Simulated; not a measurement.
# Magnetic order in a calculation of NiF₃

NiF₃ (space group R3̄c, No. 167). Collinear spins, LDA+U. Red arrows stand for moments up, blue ones for moments down; the arrows' direction in space is only a way to draw them. Other atoms are drawn small. Thin lines mark a cell that repeats in the calculation.

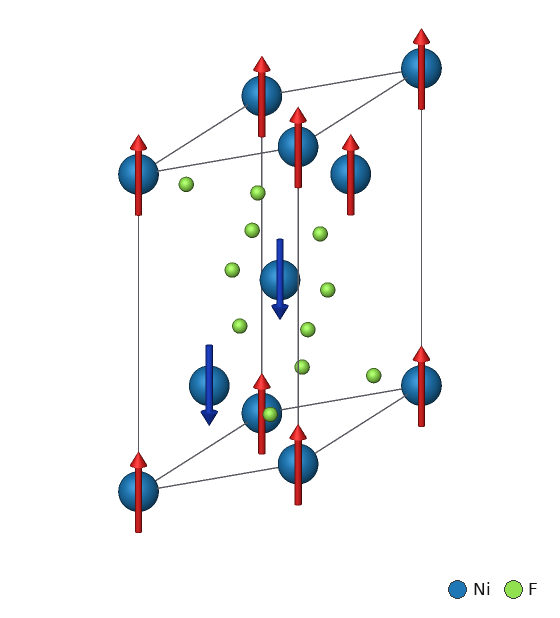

The Ni atoms carry 1.14 μB each, as the program attributes them to the atoms. Counted once each, as many moments point up as down, so the order is antiferromagnetic; the picture shows some atoms more than once. Seen from any one Ni atom, of the 6 Ni at 3.49 Å, 3 are parallel and 3 antiparallel; all six Ni at 4.77 Å are parallel; all six Ni at 5.11 Å are antiparallel. One run doesn't tell whether another order has a lower energy.

Run time: 14 s on 4 threads of Arm Neoverse V1, shared host (SCF, LDA+U, spin-polarised, NiF3, 16 atoms, k-mesh 3×6×6, cutoff 420 eV).
